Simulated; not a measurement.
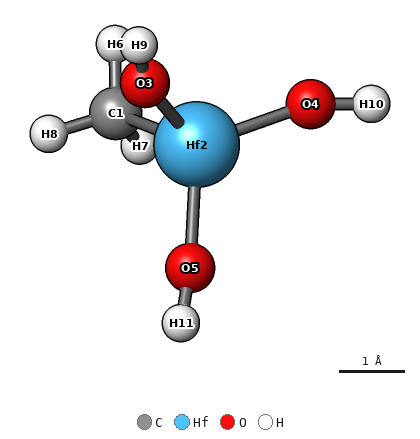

The input geometry (ball-and-stick view, seen at a tilt; atoms are numbered from 1 in the order of the input). Sticks mark near contacts. Bond lengths as drawn: C–H 1.10 Å, C–Hf 2.23 Å, Hf–O 1.93 Å and H–O 0.95 Å.

# Run report: CH₆HfO₃, molecular dynamics

- system: CH₆HfO₃, SMILES [CH3][Hf]([OH])([OH])[OH]
- method: RKS BLYP/def2-SVP

The geometry comes from this level: PBE0-D4/def2-TZVP. Figures and captions count atoms from 1; the log counts them from 0 in places.

## Input file
```yaml
crystal:
  periodic: [false, false, false]
  atoms:
    - {symbol: C, position_ang: [-1.567365, 0.575891, 0.338996]}
    - {symbol: Hf, position_ang: [0.486185, -0.178690, -0.105191]}
    - {symbol: O, position_ang: [1.173923, -0.816134, 1.579137]}
    - {symbol: O, position_ang: [1.452984, 1.340232, -0.793987]}
    - {symbol: O, position_ang: [0.246897, -1.580330, -1.406944]}
    - {symbol: H, position_ang: [-1.545457, 1.386127, 1.076215]}
    - {symbol: H, position_ang: [-2.054727, 0.964914, -0.561879]}
    - {symbol: H, position_ang: [-2.207118, -0.217164, 0.741780]}
    - {symbol: H, position_ang: [1.745600, -0.924537, 2.331365]}
    - {symbol: H, position_ang: [1.976242, 1.882701, -1.373935]}
    - {symbol: H, position_ang: [0.292847, -2.433009, -1.825558]}
basis:
  gaussian: {orbitals: def2-SVP}
hamiltonian: {xc: {name: BLYP}}
md: {timestep: 0.5 fs, n_steps: 50, ensemble: nvt_langevin, temperature: 500, initial_velocities: maxwell_boltzmann, friction: 0.01, seed: 154}
```

Machine: 4 threads of Intel Xeon @ 2.50GHz, 15 GiB of memory available, shared host.

Launched with:
```bash
dft run in.yaml --threads 4 --pin off --events-out ev --progress --plain --max-ram 10444MiB
```

## What the program printed
```
Functional definition: BLYP
  name "BLYP"
  cite "Becke, Phys. Rev. A 38, 3098 (1988) doi:10.1103/PhysRevA.38.3098"
  cite "Lee, Yang & Parr, Phys. Rev. B 37, 785 (1988) doi:10.1103/PhysRevB.37.785"
  parameter beta = 0.0042
  parameter a = 0.04918
  parameter b = 0.132
  parameter c = 0.2533
  parameter d = 0.349
  exchange = b88_x(beta = beta)
  correlation = lyp_c(a = a, b = b, c = c, d = d)
1249 factors; their error is unknown
mean field evaluation 1: about -8552.3365 eV, gradient 1.2e2 eV
mean field evaluation 2: about -8385.1980 eV, gradient 2.9e2 eV
mean field evaluation 4: about -8578.4195 eV, gradient 2.7e1 eV
mean field evaluation 8: about -8580.2294 eV, gradient 3.3e-1 eV
mean field evaluation 16: about -8580.1538 eV, gradient 1.3e-4 eV
mean field -8580.15381894 eV, -315.3148370089 hartree, gradient 8.6e-6 eV, S^2 0.000000; 0 other end points of the search recorded, 0 dependent functions left out
the calculation of the forces begins
reference -8580.15428838 eV, -315.3148542605 hartree; 24, 24 occupied and 94, 94 virtual orbitals, 1249 factors
md step     0: t =     0.00 fs  T =   454.5 K  F+E_penalty+E_count = -8580.15381894 eV  E_kin = 0.646300 eV  (31 SCF iters)
these checks for a lower state are left out or cut short: starts, cluster_reference, orbital_swaps, neighbouring_geometries, increment
1249 factors; their error is unknown
mean field -8580.15151175 eV, -315.3147522211 hartree, gradient 1.8e-5 eV, S^2 0.000000; 0 other end points of the search recorded, 0 dependent functions left out
the calculation of the forces begins
reference -8580.15198139 eV, -315.3147694803 hartree; 24, 24 occupied and 94, 94 virtual orbitals, 1249 factors
md step     1: t =     0.50 fs  T =   462.5 K  F+E_penalty+E_count = -8580.15151175 eV  E_kin = 0.657616 eV  (31 SCF iters)
[... from here on the SCF iterations and repeated set-up lines of each step are left out, up to the last step ...]
md step     2: t =     1.00 fs  T =   457.2 K  F+E_penalty+E_count = -8580.10829624 eV  E_kin = 0.650074 eV  (31 SCF iters)
md step     3: t =     1.50 fs  T =   427.6 K  F+E_penalty+E_count = -8580.04258508 eV  E_kin = 0.608044 eV  (31 SCF iters)
md step     4: t =     2.00 fs  T =   373.7 K  F+E_penalty+E_count = -8579.97203186 eV  E_kin = 0.531348 eV  (31 SCF iters)
md step     5: t =     2.50 fs  T =   326.1 K  F+E_penalty+E_count = -8579.91591100 eV  E_kin = 0.463616 eV  (32 SCF iters)
md step     6: t =     3.00 fs  T =   343.9 K  F+E_penalty+E_count = -8579.88268172 eV  E_kin = 0.489024 eV  (33 SCF iters)
md step     7: t =     3.50 fs  T =   355.2 K  F+E_penalty+E_count = -8579.87333730 eV  E_kin = 0.504995 eV  (32 SCF iters)
md step     8: t =     4.00 fs  T =   362.4 K  F+E_penalty+E_count = -8579.88716697 eV  E_kin = 0.515298 eV  (32 SCF iters)
md step     9: t =     4.50 fs  T =   377.2 K  F+E_penalty+E_count = -8579.91745053 eV  E_kin = 0.536376 eV  (31 SCF iters)
md step    10: t =     5.00 fs  T =   399.0 K  F+E_penalty+E_count = -8579.95104953 eV  E_kin = 0.567384 eV  (33 SCF iters)
md step    11: t =     5.50 fs  T =   406.4 K  F+E_penalty+E_count = -8579.97146574 eV  E_kin = 0.577860 eV  (32 SCF iters)
md step    12: t =     6.00 fs  T =   411.0 K  F+E_penalty+E_count = -8579.96563648 eV  E_kin = 0.584320 eV  (32 SCF iters)
md step    13: t =     6.50 fs  T =   398.8 K  F+E_penalty+E_count = -8579.93738471 eV  E_kin = 0.566983 eV  (32 SCF iters)
md step    14: t =     7.00 fs  T =   357.3 K  F+E_penalty+E_count = -8579.90673596 eV  E_kin = 0.508087 eV  (32 SCF iters)
md step    15: t =     7.50 fs  T =   367.7 K  F+E_penalty+E_count = -8579.89623254 eV  E_kin = 0.522822 eV  (32 SCF iters)
md step    16: t =     8.00 fs  T =   376.3 K  F+E_penalty+E_count = -8579.90683786 eV  E_kin = 0.535064 eV  (31 SCF iters)
md step    17: t =     8.50 fs  T =   381.7 K  F+E_penalty+E_count = -8579.91909558 eV  E_kin = 0.542765 eV  (33 SCF iters)
md step    18: t =     9.00 fs  T =   398.3 K  F+E_penalty+E_count = -8579.90997382 eV  E_kin = 0.566354 eV  (32 SCF iters)
md step    19: t =     9.50 fs  T =   365.2 K  F+E_penalty+E_count = -8579.88229223 eV  E_kin = 0.519245 eV  (32 SCF iters)
md step    20: t =    10.00 fs  T =   365.8 K  F+E_penalty+E_count = -8579.85748885 eV  E_kin = 0.520165 eV  (32 SCF iters)
md step    21: t =    10.50 fs  T =   360.0 K  F+E_penalty+E_count = -8579.85081627 eV  E_kin = 0.511853 eV  (31 SCF iters)
md step    22: t =    11.00 fs  T =   389.1 K  F+E_penalty+E_count = -8579.87174591 eV  E_kin = 0.553236 eV  (31 SCF iters)
md step    23: t =    11.50 fs  T =   434.7 K  F+E_penalty+E_count = -8579.91169530 eV  E_kin = 0.618018 eV  (32 SCF iters)
md step    24: t =    12.00 fs  T =   463.7 K  F+E_penalty+E_count = -8579.95760642 eV  E_kin = 0.659297 eV  (31 SCF iters)
md step    25: t =    12.50 fs  T =   476.6 K  F+E_penalty+E_count = -8579.99830737 eV  E_kin = 0.677727 eV  (33 SCF iters)
md step    26: t =    13.00 fs  T =   520.0 K  F+E_penalty+E_count = -8580.02557620 eV  E_kin = 0.739420 eV  (33 SCF iters)
md step    27: t =    13.50 fs  T =   524.2 K  F+E_penalty+E_count = -8580.02422586 eV  E_kin = 0.745298 eV  (33 SCF iters)
md step    28: t =    14.00 fs  T =   522.0 K  F+E_penalty+E_count = -8579.98095325 eV  E_kin = 0.742239 eV  (34 SCF iters)
md step    29: t =    14.50 fs  T =   470.6 K  F+E_penalty+E_count = -8579.89991954 eV  E_kin = 0.669186 eV  (33 SCF iters)
md step    30: t =    15.00 fs  T =   422.9 K  F+E_penalty+E_count = -8579.81215087 eV  E_kin = 0.601251 eV  (34 SCF iters)
md step    31: t =    15.50 fs  T =   361.5 K  F+E_penalty+E_count = -8579.75587346 eV  E_kin = 0.513984 eV  (33 SCF iters)
md step    32: t =    16.00 fs  T =   377.2 K  F+E_penalty+E_count = -8579.75430190 eV  E_kin = 0.536392 eV  (32 SCF iters)
md step    33: t =    16.50 fs  T =   392.2 K  F+E_penalty+E_count = -8579.79849656 eV  E_kin = 0.557613 eV  (32 SCF iters)
md step    34: t =    17.00 fs  T =   425.1 K  F+E_penalty+E_count = -8579.85059768 eV  E_kin = 0.604464 eV  (32 SCF iters)
md step    35: t =    17.50 fs  T =   461.1 K  F+E_penalty+E_count = -8579.87497783 eV  E_kin = 0.655664 eV  (32 SCF iters)
md step    36: t =    18.00 fs  T =   462.3 K  F+E_penalty+E_count = -8579.86477129 eV  E_kin = 0.657292 eV  (32 SCF iters)
md step    37: t =    18.50 fs  T =   445.1 K  F+E_penalty+E_count = -8579.82981051 eV  E_kin = 0.632892 eV  (33 SCF iters)
md step    38: t =    19.00 fs  T =   452.4 K  F+E_penalty+E_count = -8579.77963069 eV  E_kin = 0.643181 eV  (34 SCF iters)
md step    39: t =    19.50 fs  T =   393.1 K  F+E_penalty+E_count = -8579.72587112 eV  E_kin = 0.558998 eV  (31 SCF iters)
md step    40: t =    20.00 fs  T =   341.0 K  F+E_penalty+E_count = -8579.67707596 eV  E_kin = 0.484892 eV  (32 SCF iters)
md step    41: t =    20.50 fs  T =   282.4 K  F+E_penalty+E_count = -8579.64209133 eV  E_kin = 0.401542 eV  (31 SCF iters)
md step    42: t =    21.00 fs  T =   285.1 K  F+E_penalty+E_count = -8579.62941036 eV  E_kin = 0.405308 eV  (32 SCF iters)
md step    43: t =    21.50 fs  T =   299.6 K  F+E_penalty+E_count = -8579.64092589 eV  E_kin = 0.425989 eV  (33 SCF iters)
md step    44: t =    22.00 fs  T =   340.2 K  F+E_penalty+E_count = -8579.67272807 eV  E_kin = 0.483749 eV  (32 SCF iters)
md step    45: t =    22.50 fs  T =   383.5 K  F+E_penalty+E_count = -8579.70735845 eV  E_kin = 0.545260 eV  (33 SCF iters)
md step    46: t =    23.00 fs  T =   384.7 K  F+E_penalty+E_count = -8579.72656448 eV  E_kin = 0.546974 eV  (32 SCF iters)
md step    47: t =    23.50 fs  T =   362.1 K  F+E_penalty+E_count = -8579.72095044 eV  E_kin = 0.514791 eV  (32 SCF iters)
md step    48: t =    24.00 fs  T =   333.6 K  F+E_penalty+E_count = -8579.70646394 eV  E_kin = 0.474384 eV  (33 SCF iters)
md step    49: t =    24.50 fs  T =   327.8 K  F+E_penalty+E_count = -8579.71240023 eV  E_kin = 0.466039 eV  (32 SCF iters)
these checks for a lower state are left out or cut short: starts, cluster_reference, orbital_swaps, neighbouring_geometries, increment
1249 factors; their error is unknown
mean field evaluation 416: about -8579.7438 eV, gradient 1.9e-5 eV
mean field -8579.74382399 eV, -315.2997699723 hartree, gradient 1.9e-5 eV, S^2 0.000000; 0 other end points of the search recorded, 0 dependent functions left out
the calculation of the forces begins
reference -8579.74429569 eV, -315.2997873071 hartree; 24, 24 occupied and 94, 94 virtual orbitals, 1249 factors
1249 factors; their error is unknown
mean field -8579.74382399 eV, -315.2997699723 hartree, gradient 1.9e-5 eV, S^2 0.000000; 1 other end points of the search recorded, 0 dependent functions left out
the calculation of the forces begins
reference -8579.74429569 eV, -315.2997873071 hartree; 24, 24 occupied and 94, 94 virtual orbitals, 1249 factors
md step    50: t =    25.00 fs  T =   343.0 K  F+E_penalty+E_count = -8579.74382399 eV  E_kin = 0.487722 eV  (31 SCF iters)
```

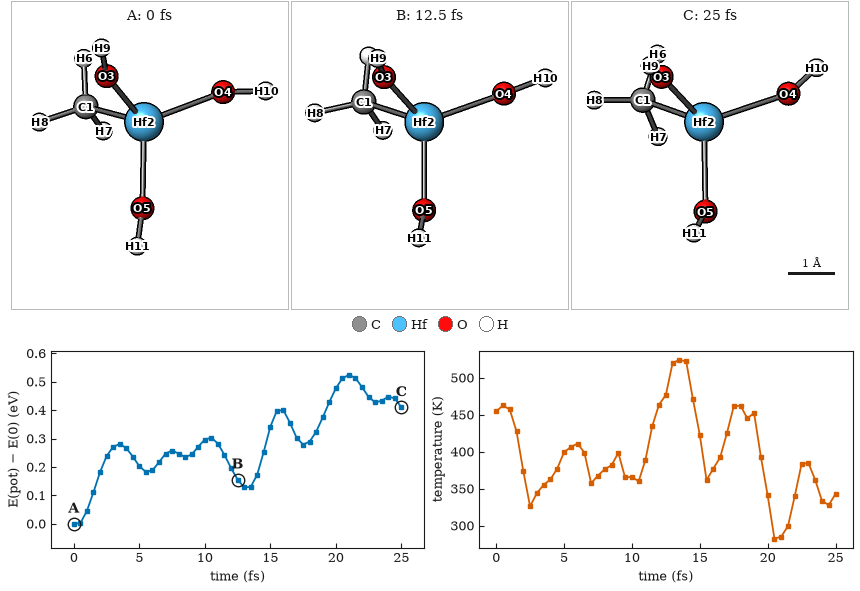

Frames of the molecular dynamics (ball-and-stick, seen at a tilt) above the curves, on which the letters mark them. The trajectory kept here has 51 frames over 25 fs. The temperature starts at 455 K, ranges from 282 to 524 K and averages 400 K over the second half. The potential energy ends 0.410 eV above its first value. After an unweighted best fit of the last frame on the first, the root-mean-square displacement is 0.34 Å.

```
Total energy: -8579.74429569 eV, -315.2997873071 hartree
Atom 0 at    -1.570642     0.679299     0.487715 Å, force     0.745281    -0.818952    -1.311047 eV/Å
Atom 1 at     0.459042    -0.185455    -0.111058 Å, force     0.808924     0.561008    -0.643513 eV/Å
Atom 2 at     1.092708    -0.779529     1.640917 Å, force    -0.284595     0.314667    -0.783462 eV/Å
Atom 3 at     1.456814     1.336544    -1.025120 Å, force    -2.150530    -4.564951     1.168704 eV/Å
Atom 4 at     0.266186    -1.734039    -1.386226 Å, force     0.049927     0.401196     0.704420 eV/Å
Atom 5 at    -1.304417     1.662085     0.904949 Å, force    -0.271676     0.395009     0.021263 eV/Å
Atom 6 at    -2.083350     0.743385    -0.536632 Å, force    -0.090198     0.145026     1.259392 eV/Å
Atom 7 at    -2.061947     0.047680     1.260193 Å, force    -0.286302     0.163010    -0.370762 eV/Å
Atom 8 at     1.620931    -1.270135     2.269564 Å, force     0.343444    -0.235125     0.473718 eV/Å
Atom 9 at     1.764397     2.186489    -1.125837 Å, force     1.303917     3.404709    -0.395705 eV/Å
Atom 10 at     0.558642    -2.663284    -1.287424 Å, force    -0.168193     0.234404    -0.123008 eV/Å
Dipole moment:     0.381746    -0.195032     0.294540 e Å
```

## Trajectory as extended XYZ (Å, eV, eV/Å), 9 of the 51 frames kept, from step=0 to step=50
```
11
Properties=species:S:1:pos:R:3:forces:R:3 step=0 time_fs=0.0 energy=-8580.15382 temperature=454.5
C    -1.5674    0.5759    0.3390    0.2647  -0.0971  -0.0569
Hf    0.4862   -0.1787   -0.1052   -0.1538   0.0555   0.0321
O     1.1739   -0.8161    1.5791   -0.2577  -0.0966  -0.0159
O     1.4530    1.3402   -0.7940   -0.1371   0.0934   0.2203
O     0.2469   -1.5803   -1.4069   -0.1609   0.2078  -0.0836
H    -1.5455    1.3861    1.0762    0.0000   0.4118   0.3713
H    -2.0547    0.9649   -0.5619   -0.2560   0.1979  -0.4504
H    -2.2071   -0.2172    0.7418   -0.3313  -0.3937   0.2061
H     1.7456   -0.9245    2.3314    0.5112  -0.1352   0.7151
H     1.9762    1.8827   -1.3739    0.4929   0.5358  -0.5108
H     0.2928   -2.4330   -1.8256    0.0279  -0.7797  -0.4273
11
Properties=species:S:1:pos:R:3:forces:R:3 step=6 time_fs=3.0 energy=-8579.88268 temperature=343.9
C    -1.5470    0.5850    0.3718   -1.5038   1.2404  -2.2598
Hf    0.4860   -0.1777   -0.1059   -0.4282  -0.2305  -0.2030
O     1.1464   -0.8135    1.5789    0.5305  -0.3170   0.9836
O     1.4508    1.3203   -0.8103    2.0701   2.6723  -1.9610
O     0.2563   -1.5983   -1.4024   -0.1136  -0.2845  -0.2634
H    -1.5659    1.4491    1.0680    0.0349   0.0528   0.0762
H    -2.1359    0.9737   -0.6247    1.3388  -0.5265   1.6992
H    -2.2793   -0.1417    0.7288   -0.2324  -0.6106   0.5195
H     1.7408   -0.9642    2.3310   -0.1211   0.0050  -0.0905
H     2.0163    1.9723   -1.3887   -1.5686  -1.8276   1.6193
H     0.3483   -2.4835   -1.7725   -0.0066  -0.1737  -0.1202
11
Properties=species:S:1:pos:R:3:forces:R:3 step=12 time_fs=6.0 energy=-8579.96564 temperature=411.0
C    -1.5357    0.5988    0.3925   -2.3210   0.7257  -1.1461
Hf    0.4847   -0.1787   -0.1073   -0.6366  -0.4094  -0.3196
O     1.1207   -0.8107    1.5807    0.8374  -0.4509   1.2561
O     1.4516    1.3082   -0.8314   -0.5029  -0.4347   0.5890
O     0.2609   -1.6197   -1.4017    0.0610  -0.8577  -0.3719
H    -1.5843    1.5127    1.0504    0.1752  -0.3803  -0.1384
H    -2.1229    0.9329   -0.5687    1.1057  -0.0864   0.8025
H    -2.3590   -0.0860    0.7493    0.7075  -0.0828   0.3931
H     1.7302   -1.0231    2.3130   -0.3067   0.0932  -0.2748
H     1.9517    1.9397   -1.3032    1.0354   1.2875  -0.9452
H     0.4310   -2.5351   -1.7126   -0.1550   0.5958   0.1554
11
Properties=species:S:1:pos:R:3:forces:R:3 step=19 time_fs=9.5 energy=-8579.88229 temperature=365.2
C    -1.5413    0.6163    0.4118    0.0246  -0.4685   2.3327
Hf    0.4814   -0.1805   -0.1084   -0.7642  -0.5005  -0.3588
O     1.0951   -0.8073    1.5885    0.1768  -0.1802   0.3469
O     1.4460    1.3004   -0.8530    0.9793   1.5645  -0.7510
O     0.2682   -1.6455   -1.4044   -0.1261   0.4257   0.1759
H    -1.5742    1.5549    1.0206    0.3246  -0.2001   0.1135
H    -2.0295    0.8992   -0.4524   -1.1823   1.0671  -3.0839
H    -2.3656   -0.0211    0.8304    0.6165  -0.2587   0.3569
H     1.7040   -1.0915    2.2656    0.4180  -0.1949   0.6057
H     1.9610    2.0281   -1.2785   -0.5132  -0.7897   0.4456
H     0.5055   -2.5500   -1.6221    0.0460  -0.4648  -0.1836
11
Properties=species:S:1:pos:R:3:forces:R:3 step=25 time_fs=12.5 energy=-8579.99831 temperature=476.6
C    -1.5484    0.6311    0.4398   -0.4755   0.0734  -0.9834
Hf    0.4769   -0.1830   -0.1087   -0.6598  -0.2490  -0.6298
O     1.0827   -0.7994    1.5932    1.2804  -0.8003   1.5397
O     1.4471    1.2996   -0.8801    1.2571   2.1924  -0.9632
O     0.2696   -1.6690   -1.4058   -0.1935   0.7678   0.3506
H    -1.5213    1.5871    0.9796    0.2151   0.3077   0.4840
H    -2.0045    0.9380   -0.5418   -0.0117  -0.1717   0.0680
H    -2.3161   -0.0070    0.9262    0.1682  -0.1445   0.0774
H     1.7124   -1.1540    2.2683   -0.6741   0.4044  -0.5943
H     1.9418    2.0966   -1.2704   -1.0168  -1.7427   0.8306
H     0.5587   -2.5728   -1.5376    0.1108  -0.6376  -0.1796
11
Properties=species:S:1:pos:R:3:forces:R:3 step=31 time_fs=15.5 energy=-8579.75587 temperature=361.5
C    -1.5565    0.6479    0.4636   -0.2697   0.7082  -2.4357
Hf    0.4732   -0.1845   -0.1093   -0.2961   0.0687  -0.8078
O     1.0804   -0.7919    1.6069    0.0922  -0.0607   0.0589
O     1.4541    1.3112   -0.9184   -2.1069  -3.6748   1.5415
O     0.2700   -1.6904   -1.4095    0.0813   0.1208   0.4577
H    -1.4405    1.6463    0.9542   -0.0834  -0.3017   0.1595
H    -1.9858    0.9427   -0.6451    0.3623  -0.7535   2.2065
H    -2.2481   -0.0185    1.0356    0.0266   0.3115  -0.3350
H     1.6766   -1.1911    2.2367    0.4034  -0.2328   0.5747
H     1.8517    2.0683   -1.2007    1.9596   3.5555  -1.3607
H     0.5740   -2.6172   -1.4726   -0.1693   0.2588  -0.0597
11
Properties=species:S:1:pos:R:3:forces:R:3 step=38 time_fs=19.0 energy=-8579.77963 temperature=452.4
C    -1.5736    0.6660    0.4741    1.5224   0.5868  -0.9639
Hf    0.4683   -0.1857   -0.1108    0.1050   0.1954  -0.7418
O     1.0840   -0.7846    1.6188    0.6791  -0.5195   0.5852
O     1.4522    1.3153   -0.9583    0.7119   2.2209  -0.3443
O     0.2756   -1.7095   -1.4115   -0.1483   0.9449   0.6313
H    -1.3489    1.6784    0.9218   -0.3283  -0.5809   0.0605
H    -1.9414    0.8666   -0.5702   -0.6616  -0.2282   0.5849
H    -2.1488   -0.0026    1.1323   -0.4536   0.1301  -0.1562
H     1.6696   -1.2588    2.2448   -0.3473   0.3466  -0.2687
H     1.8567    2.2464   -1.1933   -1.1139  -2.7057   0.6999
H     0.5640   -2.6299   -1.4079    0.0346  -0.3905  -0.0868
11
Properties=species:S:1:pos:R:3:forces:R:3 step=44 time_fs=22.0 energy=-8579.67273 temperature=340.2
C    -1.5809    0.6787    0.4791    3.0699  -0.4906   2.0709
Hf    0.4632   -0.1859   -0.1111    0.5508   0.4127  -0.7161
O     1.0866   -0.7806    1.6286    1.0022  -0.8568   0.8758
O     1.4565    1.3263   -0.9939   -0.3598   0.0753   0.3896
O     0.2747   -1.7209   -1.4041   -0.0018   0.4786   0.6824
H    -1.3107    1.6608    0.9022   -0.2270   0.1847   0.2362
H    -1.9465    0.7877   -0.4686   -2.1143   0.4021  -2.9617
H    -2.0879    0.0292    1.1870   -0.6605  -0.2020   0.1690
H     1.6598   -1.2923    2.2677   -0.8127   0.8038  -0.8432
H     1.8147    2.2335   -1.1551   -0.3146  -0.9516   0.1945
H     0.5580   -2.6536   -1.3471   -0.1322   0.1437  -0.0974
11
Properties=species:S:1:pos:R:3:forces:R:3 step=50 time_fs=25.0 energy=-8579.74382 temperature=343.0
C    -1.5706    0.6793    0.4877    0.7453  -0.8190  -1.3110
Hf    0.4590   -0.1855   -0.1111    0.8089   0.5610  -0.6435
O     1.0927   -0.7795    1.6409   -0.2846   0.3147  -0.7835
O     1.4568    1.3365   -1.0251   -2.1505  -4.5650   1.1687
O     0.2662   -1.7340   -1.3862    0.0499   0.4012   0.7044
H    -1.3044    1.6621    0.9049   -0.2717   0.3950   0.0213
H    -2.0833    0.7434   -0.5366   -0.0902   0.1450   1.2594
H    -2.0619    0.0477    1.2602   -0.2863   0.1630  -0.3708
H     1.6209   -1.2701    2.2696    0.3434  -0.2351   0.4737
H     1.7644    2.1865   -1.1258    1.3039   3.4047  -0.3957
H     0.5586   -2.6633   -1.2874   -0.1682   0.2344  -0.1230
```

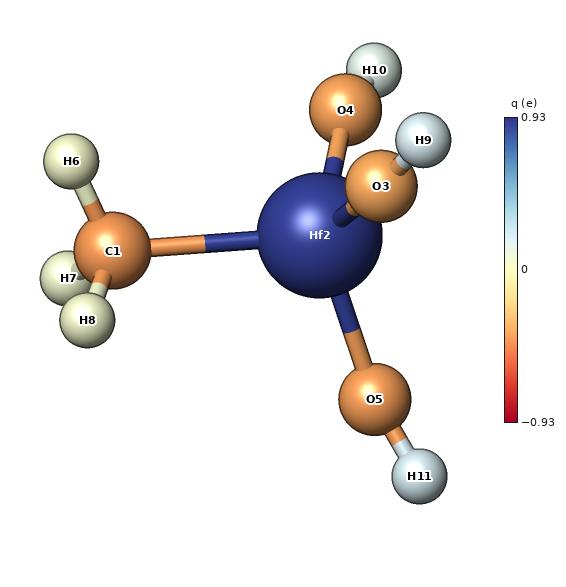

Mulliken charges, as the colour of each atom (ball-and-stick view, seen at a tilt; atoms are numbered from 1 in the order of the input). By element: C −0.42, Hf +0.89, O −0.40 to −0.37 and H +0.05 to +0.20 e.

## Summary

```csv
quantity,value
outcome,finished
mean temperature over the second half,400 K
trajectory,"50 steps, 25 fs"
ensemble,nvt_langevin
temperature in the input,500 K
time step,0.5 fs
potential energy (last step),−8579.7443 eV
SCF solution under orbital rotations (last step),stable
largest force (length of the vector) (last step),5.180 eV/Å
dipole moment (last step),2.50 D
wall time,1.8 min (CPU time 6.8 min)
peak memory,0.52 GiB
```

So short a trajectory is not equilibrated. The logged temperature at the start can lie below the typed one, since it is counted over all degrees of freedom.
